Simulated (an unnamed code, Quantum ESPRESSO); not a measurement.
**Mode couplings of WC (P-6m2) in a second program**

Aim: mode couplings and λ of WC (P-6m2) by double-delta sums in Quantum ESPRESSO. The first relaxation steps of the session are not shown, so no cell shown is the starting entry, unless a step says so.

Calculated with the unnamed code and Quantum ESPRESSO 7.5; DFT PBE, scalar-relativistic, plane waves, PAW, in the first sound run; inputs show where later runs differ.

## 1. The cell after earlier relaxation steps

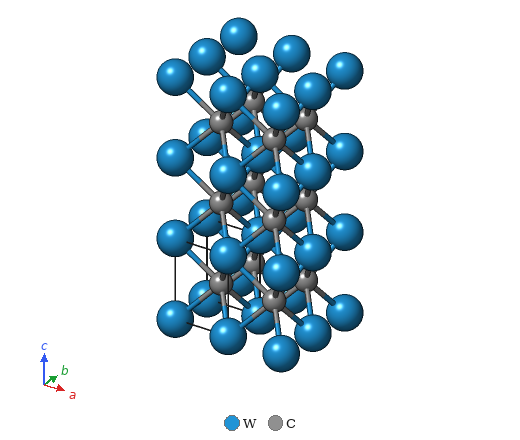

Start, viewed slightly off an axis; tungsten blue, carbon grey. 2×2×3 cells are drawn. Bonds to atoms that aren't drawn are left out. Some periodic images of atoms are drawn too.

Structure file:

```cif
data_structure
_symmetry_space_group_name_H-M 'P 1'
_symmetry_Int_Tables_number 1
_cell_length_a 2.9218
_cell_length_b 2.9218
_cell_length_c 2.8475
_cell_angle_alpha 90.000
_cell_angle_beta 90.000
_cell_angle_gamma 120.000
_cell_volume 21.05
loop_
_atom_site_label
_atom_site_type_symbol
_atom_site_fract_x
_atom_site_fract_y
_atom_site_fract_z
_atom_site_occupancy
W1 W 0.00000 0.00000 0.00000 1
C2 C 0.66667 0.33333 0.50000 1
```

## 2. Relaxing tightly for phonons

Phonons are second derivatives about the minimum, so the remaining forces must be small: the thresholds are tightened. Earlier relaxation steps are not shown.

input.yaml

```yaml
crystal:
  lattice:
    - [2.9217507636, 0.0, 0.0]
    - [-1.4608753818, 2.5303103848, 0.0]
    - [0.0, 0.0, 2.8475047671]
  atoms:
    - { symbol: W, position: [0.0, 0.0, 0.0] }
    - { symbol: C, position: [0.6666666667, 0.3333333333, 0.5] }
kpoints:
  mp_grid: { grid: [12, 12, 10] }
hamiltonian:
  xc: pbe
scf:
  occupations: { method: methfessel_paxton, width: 0.2 }
output:
  forces: true
  stress: true
  eigenvalues: true
relax:
  adjacent_minimum: "off"
  f_tol: 0.001
  max_steps: 60
  cell: { stress_tol: 0.01 }
```

The run is started by

```sh
$ dft run input.yaml --threads 4 --pin off --max-ram 8192MiB --backend cpu --events-out ev --progress --plain --runs-dir out
```

Numbers of over 12 decimals in the logs are rounded to 6 here.

What it wrote:

```text
[the first part of the log is left out]
  E_hartree    = 237.835981
  E_xc         = -316.184799
  E_vxc        = -299.956602  (∫ρ·V_xc dr)
  E_paw        = -8661.040537  (= ΣΔE_a)
  E_vpaw       = -130.921290  (= ΣTr[D̂ρ^β])
  E_aug_tail   = -0.000056  (compensation charges beyond the density's cutoff)
  E_ewald      = -1787.632166
  E_smearing   = 0.000904  (= −TS)
  E_closure    = 0.000000  (closes the sum)
  Σ components = -10636.061100   (vs F -10636.061100, Δ=0.00e0)
--- Forces (eV/Å), atoms counted from 1 ---
  atom   1  W     -0.00000000     0.00000000     0.00000000
  atom   2  C      0.00000000     0.00000000     0.00000000
  max |Σ_I F_I| component: 5.92e-16 eV/Å
--- Stress (GPa, compression-positive) ---
       -0.000337       0.000000      -0.000000
        0.000000      -0.000337      -0.000000
       -0.000000      -0.000000       0.000058
  P = ⅓ Tr σ = -0.0002 GPa (-0.002 kbar)
--- Band table (eV; the first three rows and the last of 114) ---
  k-point 0: bands = ["-53.7209", "-17.7361", "-17.6401", "-17.6401", "5.9113", "16.0146", "16.9572", "16.9572", "20.3418", "23.4119", "23.4119", "25.7839", "25.7839"]
  k-point 1: bands = ["-53.7172", "-17.8074", "-17.6340", "-17.6340", "6.1501", "15.8772", "17.0661", "17.0661", "20.3241", "22.6582", "22.6582", "26.1948", "26.1948"]
  k-point 2: bands = ["-53.7075", "-17.9905", "-17.6179", "-17.6179", "6.8265", "15.2397", "17.3703", "17.3703", "20.7075", "21.4220", "21.4220", "26.3329", "26.3329"]
  k-point 113: bands = ["-53.6221", "-18.2661", "-18.1088", "-18.0609", "9.3749", "13.1515", "14.9021", "18.6316", "19.6081", "24.5604", "26.4660", "27.6910", "29.2390"]
--- Relaxed structure (3 steps of the walk, 2 accepted, 1 SCFs on fresh bases) ---
  F+E_penalty+E_count = -10636.06109990 eV   max|allowed force component| = 2.220e-16 eV/Å   (the final SCF, on the basis selected at the relaxed cell)
  cell:  # Å, volume = 21.0530 Å³
    - [2.921776, 0.0, 0.0]
    - [-1.460888, 2.530333, 0.0]
    - [0.0, 0.0, 2.847664]
  atoms:
    - { symbol: W, position: [-3.7007434155248937e-17, 0, 0.0] }
    - { symbol: C, position: [0.666667, 0.333333, 0.500000] }
```

The job ended after 5.9 s (4 threads of Arm Neoverse N1, shared host; peak memory 0.34 GiB; 22 s of CPU time).

Little changed from the start: no atom moved by 0.005 Å and no cell edge by 0.1 %.

Numbers from this step:

```
pressure          : -2.06e-4 GPa
volume per atom   : 10.53 Å³
metallic on mesh  : yes
gap on the k-mesh : 0 eV
```

The largest force is now zero by symmetry and the largest stress component 3.4e-4 GPa.

## 3. Ground state with pw.x

ph.x needs a tightly converged ground state on the same k mesh; the cell is that of the step before.

This step: DFT PBE, scalar-relativistic, plane waves, GBRV ultrasoft pseudopotentials (Quantum ESPRESSO 7.5).

pw.in

```
 &control
    calculation='scf',
    prefix='x',
    outdir='./tmp',
    pseudo_dir='./pseudo',
    tprnfor=.true.,
    tstress=.true.,
 /
 &system
    ibrav=4,
    celldm(1)=5.52135736,
    celldm(3)=0.97463449,
    nat=2,
    ntyp=2,
    ecutwfc=52.0,
    ecutrho=416.0,
    occupations='smearing',
    smearing='mp',
    degauss=0.01469973,
    nbnd=18,
 /
 &electrons
    conv_thr=1.0d-11,
    mixing_beta=0.5,
 /
ATOMIC_SPECIES
 W     183.8400  W.upf
 C      12.0110  C.upf
ATOMIC_POSITIONS crystal
 W      0.000000000   0.000000000   0.000000000
 C      0.666666667   0.333333333   0.500000000
K_POINTS automatic
 8 8 8 0 0 0
```

The run is started by

```sh
$ OMP_NUM_THREADS=1 mpirun -n 4 pw.x -nk 4 -in pw.in > pw.x.log
```

What it wrote:

```text
Program PWSCF v.7.5

     This program is part of the open-source Quantum ESPRESSO suite
     for quantum simulation of materials; please cite
         "P. Giannozzi et al., J. Phys.:Condens. Matter 21 395502 (2009);
         "P. Giannozzi et al., J. Phys.:Condens. Matter 29 465901 (2017);
         "P. Giannozzi et al., J. Chem. Phys. 152 154105 (2020);
     in publications or presentations arising from this work. More details at

     G-vector sticks info
     --------------------
     sticks:   dense  smooth     PW     G-vecs:    dense   smooth      PW
     Sum         859     433    139                20309     7189    1279

     Using Slab Decomposition

     bravais-lattice index     =            4
     lattice parameter (alat)  =       5.5214  a.u.
     unit-cell volume          =     142.0725 (a.u.)^3
     number of atoms/cell      =            2
     number of atomic types    =            2
     number of electrons       =        18.00
     number of Kohn-Sham states=           18
     kinetic-energy cutoff     =      52.0000  Ry
     charge density cutoff     =     416.0000  Ry
     scf convergence threshold =      1.0E-11
     mixing beta               =       0.5000
     number of iterations used =            8  plain     mixing
     Exchange-correlation= SLA  PW   PBE  PBE
                           (   1   4   3   4   0   0   0)

     celldm(1)=   5.521357  celldm(2)=   0.000000  celldm(3)=   0.974634
     celldm(4)=   0.000000  celldm(5)=   0.000000  celldm(6)=   0.000000

     crystal axes: (cart. coord. in units of alat)
               a(1) = (   1.000000   0.000000   0.000000 )
               a(2) = (  -0.500000   0.866025   0.000000 )
               a(3) = (   0.000000   0.000000   0.974634 )

     reciprocal axes: (cart. coord. in units 2 pi/alat)
               b(1) = (  1.000000  0.577350 -0.000000 )
               b(2) = (  0.000000  1.154701  0.000000 )
               b(3) = (  0.000000 -0.000000  1.026026 )

     PseudoPot. # 1 for W  read from file:
     ./pseudo/W.upf
     Pseudo is Ultrasoft + core correction, Zval = 14.0
     Using radial grid of  923 points,  8 beta functions with:
                l(1) =   0
                l(2) =   0
                l(3) =   0
                l(4) =   1
                l(5) =   1
                l(6) =   2
                l(7) =   2
                l(8) =   3
     Q(r) pseudized with  6 coefficients,  rinner =    1.350   1.350   1.350
                                                       1.350   1.350   1.350
                                                       1.350

     PseudoPot. # 2 for C  read from file:
     ./pseudo/C.upf
     Pseudo is Ultrasoft + core correction, Zval =  4.0
     Using radial grid of  721 points,  4 beta functions with:
                l(1) =   0
                l(2) =   0
                l(3) =   1
                l(4) =   1
     Q(r) pseudized with  8 coefficients,  rinner =    1.100   1.100   1.100

     atomic species   valence    mass     pseudopotential
     W                14.00   183.84000     W ( 1.00)
     C                 4.00    12.01100     C ( 1.00)

     12 Sym. Ops. (no inversion) found

   Cartesian axes

     site n.     atom                  positions (alat units)
         1        W      tau(   1) = (   0.0000000   0.0000000   0.0000000  )
         2        C      tau(   2) = (   0.5000000   0.2886751   0.4873172  )

     number of k points=    50  Methfessel-Paxton smearing, width (Ry)=  0.0147
                       cart. coord. in units 2pi/alat
        k(    1) = (   0.0000000   0.0000000   0.0000000), wk =   0.0039062
        k(    2) = (   0.0000000   0.0000000   0.1282532), wk =   0.0078125
        k(    3) = (   0.0000000   0.0000000   0.2565064), wk =   0.0078125
        k(    4) = (   0.0000000   0.0000000   0.3847596), wk =   0.0078125
        k(    5) = (   0.0000000   0.0000000  -0.5130128), wk =   0.0039062
        k(    6) = (   0.0000000   0.1443376   0.0000000), wk =   0.0234375
        k(    7) = (   0.0000000   0.1443376   0.1282532), wk =   0.0468750
        k(    8) = (   0.0000000   0.1443376   0.2565064), wk =   0.0468750
        k(    9) = (   0.0000000   0.1443376   0.3847596), wk =   0.0468750
        k(   10) = (   0.0000000   0.1443376  -0.5130128), wk =   0.0234375
        k(   11) = (   0.0000000   0.2886751   0.0000000), wk =   0.0234375
        k(   12) = (   0.0000000   0.2886751   0.1282532), wk =   0.0468750
        k(   13) = (   0.0000000   0.2886751   0.2565064), wk =   0.0468750
        k(   14) = (   0.0000000   0.2886751   0.3847596), wk =   0.0468750
        k(   15) = (   0.0000000   0.2886751  -0.5130128), wk =   0.0234375
        k(   16) = (   0.0000000   0.4330127   0.0000000), wk =   0.0234375
[...]
k(   43) = (   0.2500000   0.4330127   0.2565064), wk =   0.0468750
        k(   44) = (   0.2500000   0.4330127   0.3847596), wk =   0.0468750
        k(   45) = (   0.2500000   0.4330127  -0.5130128), wk =   0.0234375
        k(   46) = (   0.2500000   0.5773503   0.0000000), wk =   0.0234375
        k(   47) = (   0.2500000   0.5773503   0.1282532), wk =   0.0468750
        k(   48) = (   0.2500000   0.5773503   0.2565064), wk =   0.0468750
        k(   49) = (   0.2500000   0.5773503   0.3847596), wk =   0.0468750
        k(   50) = (   0.2500000   0.5773503  -0.5130128), wk =   0.0234375

     Dense  grid:    20309 G-vectors     FFT dimensions: (  36,  36,  36)

     Smooth grid:     7189 G-vectors     FFT dimensions: (  25,  25,  25)

     Initial potential from superposition of free atoms

     starting charge      17.8996, renormalised to      18.0000

     negative rho (up, down):  6.445E-02 0.000E+00
     Starting wfcs are   17 randomized atomic wfcs +    1 random wfcs

     Self-consistent Calculation

     iteration #  1     ecut=    52.00 Ry     beta= 0.50
     Davidson diagonalization with overlap
     ethr =  1.00E-02,  avg # of iterations =  3.6

     negative rho (up, down):  6.583E-02 0.000E+00

     total energy              =    -170.46775728 Ry
     estimated scf accuracy    <       0.48881224 Ry

     iteration #  2     ecut=    52.00 Ry     beta= 0.50
     Davidson diagonalization with overlap
     ethr =  2.72E-03,  avg # of iterations =  1.8

     negative rho (up, down):  6.748E-02 0.000E+00

     total energy              =    -170.60606040 Ry
     estimated scf accuracy    <       0.25518162 Ry

     iteration #  3     ecut=    52.00 Ry     beta= 0.50
     Davidson diagonalization with overlap
     ethr =  1.42E-03,  avg # of iterations =  1.0
[...]
iteration #  7     ecut=    52.00 Ry     beta= 0.50
     Davidson diagonalization with overlap
     ethr =  1.53E-09,  avg # of iterations =  3.5

     negative rho (up, down):  6.934E-02 0.000E+00

     total energy              =    -170.65355560 Ry
     estimated scf accuracy    <       0.00000003 Ry

     iteration #  8     ecut=    52.00 Ry     beta= 0.50
     Davidson diagonalization with overlap
     ethr =  1.43E-10,  avg # of iterations =  1.4

     negative rho (up, down):  6.933E-02 0.000E+00

     total energy              =    -170.65355560 Ry
     estimated scf accuracy    <          8.1E-10 Ry

     iteration #  9     ecut=    52.00 Ry     beta= 0.50
     Davidson diagonalization with overlap
     ethr =  4.48E-12,  avg # of iterations =  2.8

     negative rho (up, down):  6.933E-02 0.000E+00

     total energy              =    -170.65355560 Ry
     estimated scf accuracy    <          1.7E-11 Ry

     iteration # 10     ecut=    52.00 Ry     beta= 0.50
     Davidson diagonalization with overlap
     ethr =  1.00E-13,  avg # of iterations =  3.1

     negative rho (up, down):  6.933E-02 0.000E+00

     End of self-consistent calculation

          k = 0.0000 0.0000 0.0000 (   889 PWs)   bands (ev):

   -53.7193 -17.7121 -17.6069 -17.6069   5.9597  16.0775  17.0201  17.0201
    20.3900  23.4813  23.4813  25.8412  25.8412  26.5857  34.4891  36.8549
    36.8549  41.0889

          k = 0.0000 0.0000 0.1283 (   889 PWs)   bands (ev):

   -53.7137 -17.8208 -17.5976 -17.5976   6.3298  15.8370  17.1888  17.1888
    20.4090  22.4175  22.4175  26.3586  26.3586  26.8843  35.3072  37.0506
    37.0506  39.9505

          k = 0.0000 0.0000 0.2565 (   906 PWs)   bands (ev):

   -53.7000 -18.0763 -17.5749 -17.5749   7.3474  14.7415  17.6356  17.6356
    20.9329  20.9329  21.2501  26.1756  26.1756  27.6266  36.1385  38.6404
    38.6404  39.1551

          k = 0.0000 0.0000 0.3848 (   930 PWs)   bands (ev):

   -53.6864 -18.3224 -17.5521 -17.5521   8.7818  13.0104  18.1281  18.1281
    19.9903  19.9903  22.9470  25.2728  25.2728  28.7800  34.1237  38.8670
    41.7088  41.7583

          k = 0.0000 0.0000-0.5130 (   912 PWs)   bands (ev):

   -53.6807 -18.4217 -17.5426 -17.5426   9.9082  11.7458  18.3097  18.3097
    19.7484  19.7484  23.9296  24.7810  24.7810  30.1794  31.9683  37.4848
    43.2541  44.3140

          k = 0.0000 0.1443 0.0000 (   899 PWs)   bands (ev):

   -53.7114 -17.7250 -17.6969 -17.6338   6.3537  16.0080  16.7053  17.3879
    19.4149  23.3431  24.5765  25.0896  25.5799  27.6860  33.9527  37.6715
    38.1694  39.3566

          k = 0.0000 0.1443 0.1283 (   897 PWs)   bands (ev):

   -53.7058 -17.8051 -17.7137 -17.6242   6.7016  15.9916  16.6186  17.5070
    19.2620  22.2625  23.5440  25.9488  26.3307  28.0429  34.0264  37.6591
    38.3529  39.8720

          k = 0.0000 0.1443 0.2565 (   903 PWs)   bands (ev):

   -53.6922 -18.0572 -17.6889 -17.6009   7.6436  14.9108  16.9878  17.7641
    19.5015  20.9192  22.7674  26.0717  26.5620  28.7857  34.7442  38.7180
    38.7817  40.4435

          k = 0.0000 0.1443 0.3848 (   904 PWs)   bands (ev):

[...]
41.3898  41.4623

          k = 0.0000 0.1443-0.5130 (   910 PWs)   bands (ev):

[...]
42.4939  44.3848

          k = 0.0000 0.2887 0.0000 (   905 PWs)   bands (ev):

[...]
38.4036  39.6652

          k = 0.0000 0.2887 0.1283 (   896 PWs)   bands (ev):

[...]
39.2877  40.1829

          k = 0.0000 0.2887 0.2565 (   911 PWs)   bands (ev):

[...]
39.1610  41.1833

          k = 0.0000 0.2887 0.3848 (   903 PWs)   bands (ev):

[...]
40.0450  40.5983

          k = 0.0000 0.2887-0.5130 (   904 PWs)   bands (ev):

[...]
39.1709  40.7722

          k = 0.0000 0.4330 0.0000 (   887 PWs)   bands (ev):

[...]
39.1714  40.5405

          k = 0.0000 0.4330 0.1283 (   901 PWs)   bands (ev):

[...]
k = 0.0000 0.4330 0.2565 (   901 PWs)   bands (ev):

[...]
k = 0.0000 0.4330 0.3848 (   904 PWs)   bands (ev):

[...]
k = 0.0000 0.4330-0.5130 (   906 PWs)   bands (ev):

[...]
k = 0.0000-0.5774 0.0000 (   896 PWs)   bands (ev):

[...]
k = 0.0000-0.5774 0.1283 (   896 PWs)   bands (ev):

[...]
k = 0.0000-0.5774 0.2565 (   902 PWs)   bands (ev):

[...]
k = 0.0000-0.5774 0.3848 (   898 PWs)   bands (ev):

[...]
k = 0.0000-0.5774-0.5130 (   900 PWs)   bands (ev):

[...]
k = 0.1250 0.2165-0.5130 (   900 PWs)   bands (ev):

[...]
k = 0.1250 0.3608-0.5130 (   908 PWs)   bands (ev):

[...]
k = 0.1250 0.5052-0.5130 (   900 PWs)   bands (ev):

[...]
k = 0.2500 0.4330 0.0000 (   902 PWs)   bands (ev):

[...]
k = 0.2500 0.4330 0.1283 (   900 PWs)   bands (ev):

[...]
k = 0.2500 0.4330 0.2565 (   892 PWs)   bands (ev):

[...]
38.2199  40.1750

          k = 0.2500 0.4330 0.3848 (   896 PWs)   bands (ev):

[...]
36.8938  39.8786

          k = 0.2500 0.4330-0.5130 (   900 PWs)   bands (ev):

[...]
36.2308  40.4052

          k = 0.2500 0.5774 0.0000 (   904 PWs)   bands (ev):

[...]
39.9309  40.8089

          k = 0.2500 0.5774 0.1283 (   894 PWs)   bands (ev):

   -53.6542 -18.2264 -18.0168 -17.6955   9.8240  14.0901  15.6541  16.6097
    19.6485  22.6464  23.3413  24.5036  28.6414  33.7724  34.1008  36.7437
    38.6507  40.7576

          k = 0.2500 0.5774 0.2565 (   891 PWs)   bands (ev):

   -53.6410 -18.1910 -17.9855 -17.9279   9.6861  14.1809  15.7256  16.1297
    19.4515  23.4725  25.1417  26.0749  27.9061  32.0246  34.0121  36.1302
    37.6468  39.6425

          k = 0.2500 0.5774 0.3848 (   892 PWs)   bands (ev):

   -53.6278 -18.1553 -18.1532 -17.9536   9.4855  13.6615  15.0394  17.6863
    19.6197  24.3312  26.2515  27.0603  28.6181  30.2639  32.9644  34.4423
    37.2367  39.2184

          k = 0.2500 0.5774-0.5130 (   892 PWs)   bands (ev):

   -53.6223 -18.2445 -18.1403 -17.9405   9.3873  13.4379  14.8196  18.5115
    19.6675  24.8162  26.5168  27.1912  29.4603  30.1368  31.6873  33.6289
    36.1745  40.0454

     the Fermi energy is    20.3349 ev

!    total energy              =    -170.65355560 Ry
     estimated scf accuracy    <          1.8E-12 Ry
     smearing contrib. (-TS)   =      -0.00014756 Ry
     internal energy E=F+TS    =    -170.65340804 Ry

     The total energy is F=E-TS. E is the sum of the following terms:
     one-electron contribution =     -11.65898408 Ry
     hartree contribution      =      17.30410059 Ry
     xc contribution           =     -44.90998386 Ry
     ewald contribution        =    -131.38854069 Ry

     convergence has been achieved in  10 iterations

     negative rho (up, down):  6.933E-02 0.000E+00

     Forces acting on atoms (cartesian axes, Ry/au):

     atom    1 type  1   force =    -0.00000000   -0.00000000    0.00000000
     atom    2 type  2   force =    -0.00000000   -0.00000000    0.00000000

     Total force =     0.000000     Total SCF correction =     0.000000

     Computing stress (Cartesian axis) and pressure

     negative rho (up, down):  6.933E-02 0.000E+00
          total   stress  (Ry/bohr**3)                   (kbar)     P=        3.55
   0.00005349   0.00000000   0.00000000            7.87        0.00        0.00
   0.00000000   0.00005349   0.00000000            0.00        7.87        0.00
   0.00000000   0.00000000  -0.00003452            0.00        0.00       -5.08

     Writing all to output data dir ./tmp/x.save/ :
     XML data file, charge density, pseudopotentials, collected wavefunctions

   JOB DONE.
```

Numbers from this step:

- pressure: 0.3553 GPa

With these potentials, mesh and smearing the cell is at 0.36 GPa.

(Continued in part 2 of 5.)

[Logs are printed without paths, hosts, clocks, repeated set-up lines and the standing remarks that a program may print on its own settings, such as how far it seeks lower states.]

[Hosts, paths, dates, database ids (printed as entryN), source tags and the programs' standing remarks are cut or masked in the printed files.]
